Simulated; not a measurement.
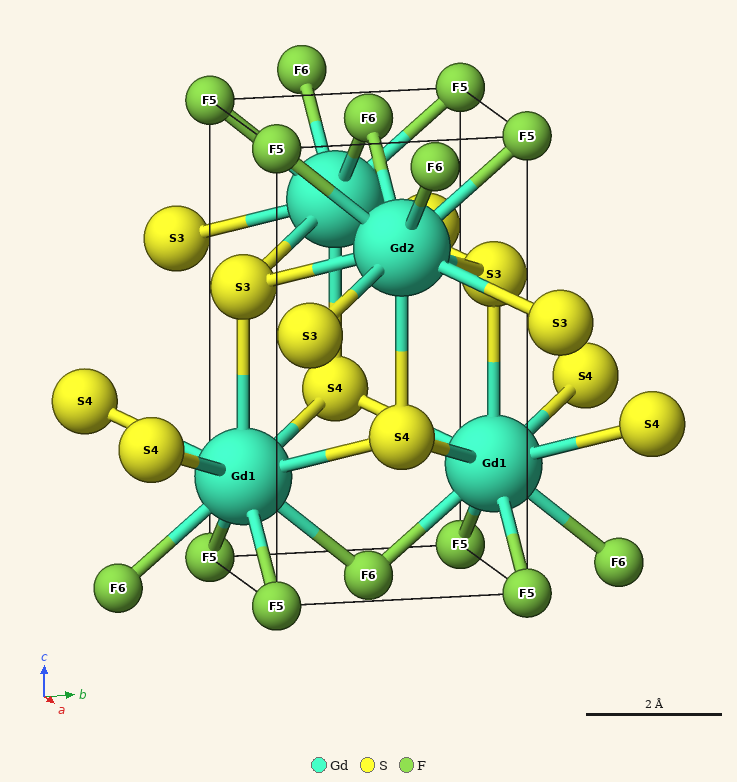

Figure 1. The input geometry (ball-and-stick view of the cell of the calculation, seen slightly off an axis; bonded neighbours outside the cell are drawn too; atoms are numbered from 1 in the order of the input). An atom can appear more than once, as a periodic image.

**Single-point calculation, with input and output: GdSF**

System: GdSF (6 atoms in the cell).
Method: DFT, LDA, plane waves, PAW, Ueff = 6 eV on Gd f, spin-polarised.

The structure derives from an entry of the Crystallography Open Database. Figures and captions count atoms from 1; the log counts them from 0 in places.

## Input file
```yaml
crystal:
  lattice:
    - [3.8548525492, 0.0, 0.0]
    - [0.0, 3.8548525492, 0.0]
    - [0.0, 0.0, 6.9317428803]
  atoms:
    - { symbol: Gd, position: [0.5, 0.0, 0.2305133848], spin: 7.62 }
    - { symbol: Gd, position: [0.0, 0.5, 0.7694866152], spin: 7.62 }
    - { symbol: S, position: [0.5, 0.0, 0.6445244599] }
    - { symbol: S, position: [0.0, 0.5, 0.3554755401] }
    - { symbol: F, position: [0.0, 0.0, 0.0] }
    - { symbol: F, position: [0.5, 0.5, 0.0] }
kpoints:
  mp_grid: { grid: [4, 4, 3] }
hamiltonian:
  xc: lda
  hubbard: { sites: [{ species: Gd, l: f, u_eff: 6.0 }] }
scf:
  occupations: { method: gaussian, width: 0.02 }
  lower_state_search: "off"
output:
  forces: true
  eigenvalues: true
  stress: true
magnetization:
  spin_polarized: true
```

Run on 8 threads of Arm Neoverse V2, 24 GiB of memory available, shared host.

Launch command:
```bash
dft run input.yaml --threads 8 --pin off --max-ram 14336MiB --backend cpu --events-out ev --progress --plain --runs-dir out
```

## Output
```
Gd: projections on atomic orbitals take those of the free atom [Kr 4d10] 4f7 5s2 5p6 5d1 6s2, of charge +0.00 (hamiltonian.pseudopotentials.projection_atoms); the dataset's partial waves leave at most 2.5e-4 of an orbital's norm unspanned inside its sphere
S: projections on atomic orbitals take those of the free atom [Ne] 3s2 3p4, of charge +0.00 (hamiltonian.pseudopotentials.projection_atoms); the dataset's partial waves leave at most 1.6e-7 of an orbital's norm unspanned inside its sphere
F: projections on atomic orbitals take those of the free atom [He] 2s2 2p5, of charge +0.00 (hamiltonian.pseudopotentials.projection_atoms); the dataset's partial waves leave at most 1.6e-8 of an orbital's norm unspanned inside its sphere
Engine: dft, aarch64-unknown-linux-gnu
Pseudopotentials: kind: paw
Pseudopotential: Gd, paw, valence charge 18, recommended cutoff 420 eV (normal), Gd.paw
Pseudopotential: S, paw, valence charge 6, recommended cutoff 420 eV (normal), S.paw
Pseudopotential: F, paw, valence charge 7, recommended cutoff 420 eV (normal), F.paw
Functional definition: SPW92
  exchange = slater_x
  correlation = pw_c
Crystal: 6 atoms, lattice volume = 103.005 Å³
Basis set: ecut = 420 eV, 2047 PW (Γ)
Bands: 47, of which v1, the nominal top of the filled ones, is band 31 counted from 1 (30 counted from 0)
Symmetry: 16 space group operations
Space group: P4/nmm (ITA 129), of the structure as read, at distance tolerance 4.7e-5 Å
Magnetic group: BNS 129.411 (UNI 1071), of the structure as read, at distance tolerance 4.7e-5 Å
k-points: 12 of 48
Non-local potential: Gd, projectors of the file, l = 0: 3, l = 1: 2, l = 2: 2, l = 3: 3
Non-local potential: S, projectors of the file, l = 0: 2, l = 1: 2, l = 2: 2
Non-local potential: F, projectors of the file, l = 0: 2, l = 1: 2, l = 2: 1
PAW form: soft (Blöchl's): semilocal exchange-correlation on the pseudo side does not see the compensation charge
PAW frozen core: Gd, regenerated for the run's functional, and the local potential with it (the file was generated under x = pbe(κ = 0.804, μ = 0.2195149727645171), c = pbe(β = 0.06672455060314922))
PAW frozen core: S, regenerated for the run's functional, and the local potential with it (the file was generated under x = pbe(κ = 0.804, μ = 0.2195149727645171), c = pbe(β = 0.06672455060314922))
PAW frozen core: F, regenerated for the run's functional, and the local potential with it (the file was generated under x = pbe(κ = 0.804, μ = 0.2195149727645171), c = pbe(β = 0.06672455060314922))
PAW one-centre angular grid: Gd, 590 points (default); XC on 64 Gauss nodes
PAW one-centre angular grid: S, 110 points (default); XC on 64 Gauss nodes
PAW one-centre angular grid: F, 110 points (default); XC on 64 Gauss nodes
Initial density: superposition of atomic densities (chi_scale 0.1, normalization cell, long waves kept (reshape's long-wave potential 0.93 eV rms))
Starting moments: Σ|m| = 15.24 μB on 2 of 6 sites
Initial wavefunctions: pseudopotential atomic-orbital guess
Functional: x = slater, c = lda
SCF iter   1: F=—  HF=-21637.164084 eV  |F-HF|=—  |Δ(HF+E_count)|=         —  Δρ=5.77e-1 (↑3.67e-1 ↓5.77e-1)  dr2=1.21e3  dr2_m=2.72e1  M=3.776 μB ∫|m|=4.167 μB  β_m=0.30  ethr=3.10e-3  ⟨swp⟩=6.3  Hψ=4389  notcnv=0
preconditioner: auto → Kerker (q_TF=auto, 2.507 Å⁻¹)  [metal: Δε(μ)=0.002 eV  Ē_g=12.955 eV  σ=0.020 eV  W_gap=0.05  n_scr=36 (ndim 8)  ℏωp=27.9 eV  f_vac=0.000  D(μ)=51.92/eV (n_scr^D=1520)]
spin=Collinear: Kerker preconditioning applied to the charge; magnetization (m = ρ↑ − ρ↓) channel mixes plain (no charge-response kernel on spin).
SCF iter   2: F=—  HF=-21678.062253 eV  |F-HF|=—  |Δ(HF+E_count)|=    4.09e1  Δρ=6.50e-1 (↑6.50e-1 ↓3.54e-1)  dr2=9.90e2  dr2_m=2.63e1  M=3.201 μB ∫|m|=3.348 μB  β_m=0.30  ethr=3.10e-3  ⟨swp⟩=13.1  Hψ=5802  notcnv=0  defer=171
SCF iter   3: F=—  HF=-21586.703807 eV  |F-HF|=—  |Δ(HF+E_count)|=    9.14e1  Δρ=3.10e-1 (↑2.61e-1 ↓3.10e-1)  dr2=1.74e1  dr2_m=7.33e1  M=14.000 μB ∫|m|=14.206 μB  β_m=1.00  ethr=3.10e-3  ⟨swp⟩=7.0  Hψ=4039  notcnv=0  defer=135
SCF iter   4: F=—  HF=-21573.643649 eV  |F-HF|=—  |Δ(HF+E_count)|=    1.31e1  Δρ=4.91e-2 (↑3.14e-2 ↓4.91e-2)  dr2=9.53e0  dr2_m=2.96e-1  M=14.000 μB ∫|m|=14.306 μB  β_m=1.00  ethr=3.10e-3  ⟨swp⟩=4.9  Hψ=3019  notcnv=0  defer=103
SCF iter   5: F=—  HF=-21584.076659 eV  |F-HF|=—  |Δ(HF+E_count)|=    1.04e1  Δρ=2.51e-2 (↑2.48e-2 ↓2.51e-2)  dr2=5.38e0  dr2_m=4.70e-3  M=14.000 μB ∫|m|=14.286 μB  β_m=0.30  ethr=3.10e-3  ⟨swp⟩=4.5  Hψ=2733  notcnv=0  defer=108
Mixer restart at iter 5: flushing history
spin-set hold released at iteration 5 (site moments contracting): the magnetisation degrees of freedom join the quasi-Newton model from the next iteration; the mixer history was flushed
SCF iter   6: F=—  HF=-21588.729954 eV  |F-HF|=—  |Δ(HF+E_count)|=    4.65e0  Δρ=1.22e-2 (↑1.22e-2 ↓1.21e-2)  dr2=3.15e0  dr2_m=1.86e-3  M=14.000 μB ∫|m|=14.276 μB  β_m=0.63  ethr=3.10e-3  ⟨swp⟩=3.8  Hψ=2040  notcnv=0  defer=106
SCF iter   7: F=—  HF=-21593.088111 eV  |F-HF|=—  |Δ(HF+E_count)|=    4.36e0  Δρ=1.23e-2 (↑1.22e-2 ↓1.23e-2)  dr2=1.53e0  dr2_m=3.86e-3  M=14.000 μB ∫|m|=14.263 μB  β_m=0.58  ethr=3.10e-3  ⟨swp⟩=4.4  Hψ=2719  notcnv=0  defer=101
SCF iter   8: F=—  HF=-21592.908655 eV  |F-HF|=—  |Δ(HF+E_count)|=   1.79e-1  Δρ=4.99e-3 (↑4.99e-3 ↓4.78e-3)  dr2=7.57e-1  dr2_m=1.89e-3  M=14.000 μB ∫|m|=14.259 μB  β_m=0.79  ethr=2.47e-3  ⟨swp⟩=2.9  Hψ=1760  notcnv=0  defer=102
SCF iter   9: F=—  HF=-21592.682639 eV  |F-HF|=—  |Δ(HF+E_count)|=   2.26e-1  Δρ=2.78e-3 (↑2.78e-3 ↓1.47e-3)  dr2=6.33e-2  dr2_m=1.39e-3  M=14.000 μB ∫|m|=14.270 μB  β_m=0.83  ethr=1.22e-3  ⟨swp⟩=5.0  Hψ=2074  notcnv=0  defer=100
SCF iter  10: F=—  HF=-21592.665060 eV  |F-HF|=—  |Δ(HF+E_count)|=   1.76e-2  Δρ=6.40e-4 (↑5.44e-4 ↓6.40e-4)  dr2=1.72e-3  dr2_m=3.38e-5  M=14.000 μB ∫|m|=14.274 μB  β_m=0.77  ethr=1.02e-4  ⟨swp⟩=5.5  Hψ=2731  notcnv=0  defer=100
SCF iter  11: F=—  HF=-21592.663533 eV  |F-HF|=—  |Δ(HF+E_count)|=   1.53e-3  Δρ=6.11e-4 (↑6.11e-4 ↓3.40e-4)  dr2=9.10e-4  dr2_m=6.47e-5  M=14.000 μB ∫|m|=14.275 μB  β_m=0.74  ethr=2.78e-6  ⟨swp⟩=3.9  Hψ=2539  notcnv=0  defer=100
SCF iter  12: F=—  HF=-21592.663259 eV  |F-HF|=—  |Δ(HF+E_count)|=   2.74e-4  Δρ=1.66e-4 (↑1.66e-4 ↓1.36e-4)  dr2=1.07e-4  dr2_m=4.68e-6  M=14.000 μB ∫|m|=14.275 μB  β_m=0.87  ethr=1.47e-6  ⟨swp⟩=2.7  Hψ=2055  notcnv=0  defer=100
SCF iter  13: F=—  HF=-21592.663238 eV  |F-HF|=—  |Δ(HF+E_count)|=   2.13e-5  Δρ=3.90e-5 (↑3.90e-5 ↓3.67e-5)  dr2=8.28e-6  dr2_m=2.31e-7  M=14.000 μB ∫|m|=14.275 μB  β_m=0.94  ethr=1.73e-7  ⟨swp⟩=2.2  Hψ=1869  notcnv=0  defer=100
SCF iter  14: F=—  HF=-21592.663236 eV  |F-HF|=—  |Δ(HF+E_count)|=   2.40e-6  Δρ=8.41e-6 (↑8.41e-6 ↓7.78e-6)  dr2=3.78e-7  dr2_m=3.42e-9  M=14.000 μB ∫|m|=14.275 μB  β_m=0.97  ethr=1.34e-8  ⟨swp⟩=2.0  Hψ=1833  notcnv=0  defer=100
iter 15 met the thresholds in force, and the SCF goes on: an eigenvalue changes by 0.09 meV, over its tolerance of 0.06 meV (output.eigenvalues, Limitations)
SCF iter  15: F=-21592.663236 eV  HF=-21592.663236 eV  |F-HF|=2.68e-8  |Δ(HF+E_count)|=   2.80e-8  Δρ=3.02e-6 (↑2.78e-6 ↓3.02e-6)  dr2=5.29e-8  dr2_m=2.36e-10  M=14.000 μB ∫|m|=14.275 μB  β_m=0.98  ethr=1.61e-10  ⟨swp⟩=14.4  Hψ=7022  notcnv=0
SCF iter  16: F=-21592.663236 eV  HF=-21592.663236 eV  |F-HF|=1.21e-9  |Δ(HF+E_count)|=   1.43e-8  Δρ=9.87e-7 (↑9.87e-7 ↓9.15e-7)  dr2=3.41e-9  dr2_m=3.83e-11  M=14.000 μB ∫|m|=14.275 μB  ethr=8.53e-11  ⟨swp⟩=2.0  Hψ=3266  notcnv=0
SCF 1 converged in 16 iterations: F = -21592.663236 eV  dr2 = 3.41e-9
  greatest PAW one-centre occupation: 0.997 electrons in one spin orbital (limit 2), on the Gd atom at site 1 (counted from 0), in its partial waves of l = 0
```

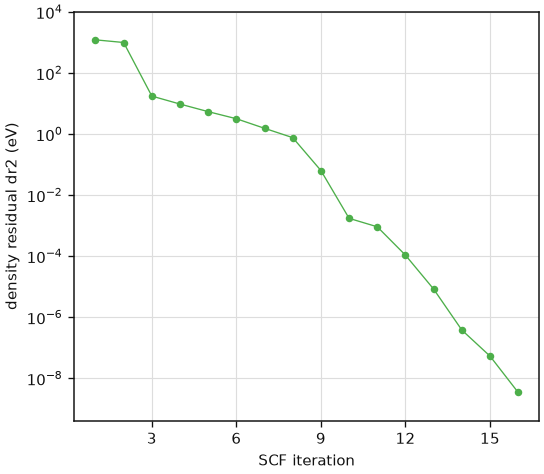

Figure 2. Convergence of the self-consistent field: density residual dr2 against the SCF iteration. The residual falls at every step.

```
SCF converged after 16 iterations
an eigenvalue changed by more than its tolerance at an iteration that met the thresholds in force, so the SCF went on 1 time: the last check found none over its tolerance
Magnetization: 14.0000 μB (38.0000 up, 24.0000 down)
Absolute magnetization: 14.2751 μB (∫|ρ↑−ρ↓|, with the PAW one-centre terms)
Spin contamination: 0.0180 ħ² per cell (⟨S²⟩ above its minimum at these occupations)
Per-site moments (μB) at R_I (Å): [(6.925610149935458, 1.032744400510532), (6.92561014993546, 1.0327444005105322), (-0.051493803950816285, 1.1797973145876914), (-0.05149380395081754, 1.1797973145876914), (-0.007800229379545869, 1.032744400510532), (-0.007800229379545764, 1.032744400510532)]
Free energy (F): -21592.663236 eV
Harris-Foulkes:  -21592.663236 eV  (|F-HF|=1.21e-9)
Internal energy: -21592.663236 eV  (E = F + TS)
E sigma→0 (E₀):  -21592.663236 eV
Fermi energy:    10.945613 eV
--- Per-component energies (eV) ---
  E_band       = -100.353156
  E_kinetic    = 1431.193422
  E_local      = -5639.885396  (includes V_loc(G=0)·N_el)
  E_nonlocal   = 796.393669
  E_hartree    = 2299.815613
  E_xc         = -814.642274
  E_vxc        = -886.803208  (∫ρ·V_xc dr)
  E_hubbard    = 0.238747  (on-site DFT+U / exact-exchange correction)
  E_vhub       = -41.729414  (the Hubbard potential's part of the band-sum identity)
  E_paw        = -14001.729818  (= ΣΔE_a)
  E_vpaw       = -359.158410  (= ΣTr[D̂ρ^β])
  E_aug_tail   = 0.004010  (compensation charges beyond the density's cutoff)
  E_ewald      = -5667.142172
  E_core_change = 3.090965  (= ΣΔE_core)
  E_smearing   = -0.000000  (= −TS)
  E_closure    = 0.000000  (closes the sum)
  Σ components = -21592.663236   (vs F -21592.663236, Δ=0.00e0)
--- Forces (eV/Å), atoms counted from 1 ---
  atom   1  Gd     0.00000000     0.00000000    -0.30688941
  atom   2  Gd     0.00000000     0.00000000     0.30688941
  atom   3  S      0.00000000     0.00000000     0.04422825
  atom   4  S      0.00000000     0.00000000    -0.04422825
  atom   5  F      0.00000000     0.00000000    -0.00000000
  atom   6  F      0.00000000     0.00000000     0.00000000
  max |Σ_I F_I| component: 0.00e0 eV/Å
--- Stress (GPa, compression-positive) ---
       -7.936148       0.000000       0.000000
        0.000000      -7.936148       0.000000
        0.000000       0.000000      -8.198240
  P = ⅓ Tr σ = -8.0235 GPa (-80.235 kbar)
--- Band table (eV; the first three rows and the last of 24) ---
  k-point 0 ↑: bands = ["-34.1478", "-34.1377", "-13.6315", "-12.5069", "-11.4571", "-11.4509", "-11.4509", "-11.4043", "-11.4043", "-10.8901", "-1.3715", "-0.5703", "2.9895", "2.9911", "3.0389", "3.0389", "3.0670", "3.0670", "3.1130", "3.1130", "3.1346", "3.1424", "3.1487", "3.1544", "3.1608", "3.1608", "4.4684", "4.4684", "4.8706", "4.9645", "6.1151", "6.1151", "7.5615", "8.8676", "8.8676", "10.1559", "10.5095", "10.5095", "11.3814", "13.1328", "13.8298", "13.9506", "14.3409", "14.4678", "15.3522", "15.4565", "15.4565"]
  k-point 1 ↑: bands = ["-34.1468", "-34.1388", "-13.6264", "-12.5068", "-11.5092", "-11.4448", "-11.4448", "-11.4105", "-11.4105", "-10.8381", "-1.4513", "-0.4743", "2.9845", "3.0203", "3.0431", "3.0431", "3.0707", "3.0707", "3.1122", "3.1122", "3.1383", "3.1507", "3.1511", "3.1511", "3.1560", "3.1774", "4.4777", "4.4777", "4.6780", "4.9523", "6.0949", "6.0949", "7.8354", "8.9251", "8.9251", "9.5437", "10.4694", "10.4694", "11.7131", "12.6815", "13.9465", "14.1617", "14.2036", "15.4050", "15.5650", "15.5650", "16.1322"]
  k-point 2 ↑: bands = ["-34.1413", "-34.1342", "-13.5366", "-12.8135", "-11.5482", "-11.4723", "-11.4308", "-11.3977", "-11.3079", "-10.8656", "-1.0651", "-0.3823", "3.0104", "3.0283", "3.0451", "3.0513", "3.0840", "3.0855", "3.1085", "3.1246", "3.1333", "3.1390", "3.1411", "3.1476", "3.1612", "3.1616", "4.4979", "4.6637", "4.7867", "4.9471", "5.8030", "5.8316", "7.9695", "8.0093", "8.6676", "9.0064", "9.5750", "10.2101", "13.0168", "13.5753", "14.0822", "14.3102", "14.4702", "14.6868", "14.6916", "15.9338", "15.9859"]
  k-point 11 ↓: bands = ["-31.1824", "-31.1824", "-13.0728", "-13.0728", "-9.4940", "-9.4940", "-9.3455", "-9.3455", "-9.0739", "-9.0739", "-0.6050", "-0.6050", "4.0656", "4.0656", "5.1204", "5.1204", "6.2425", "6.2425", "7.1889", "7.1889", "8.9921", "8.9921", "9.4469", "9.4469", "14.0584", "14.0584", "14.1350", "14.1350", "14.1361", "14.1361", "14.1706", "14.1706", "14.2024", "14.2024", "14.2132", "14.2132", "14.2464", "14.2464", "15.6145", "15.6145", "16.3356", "16.3356", "16.8486", "16.8486", "17.2140", "17.2140", "17.4274"]
Occupation matrices written to [file]
```

## Results in brief

- outcome: converged
- space group (tolerance 0.01 Å): P4/nmm (129)
- electrons treated: 62
- free energy: −21592.6632 eV
- Fermi energy: 10.946 eV
- gap on the k-point mesh: 0.87 eV
- net moment of the cell: 14.00 μB
- integrated absolute moment: 14.28 μB
- pressure: −8.02 GPa
- largest force (length of the vector): 0.307 eV/Å
- wall time: 2.8 s (CPU time 18 s)
- peak memory: 0.59 GiB

## Notes

Settings chosen away from the usual ones: kpoints.mp_grid.grid set to [4, 4, 3] (from [6, 6, 4]); hamiltonian.xc set to lda (from pbe); basis.ecutwfc removed. These settings are looser than, or depart from, a standard set-up, so the numbers are not reference values for this system. So coarse a mesh can miss the band edges, so the true gap of this method can be much smaller, or zero. DFT+U on an f shell has many self-consistent states, and spin–orbit coupling is left out here.
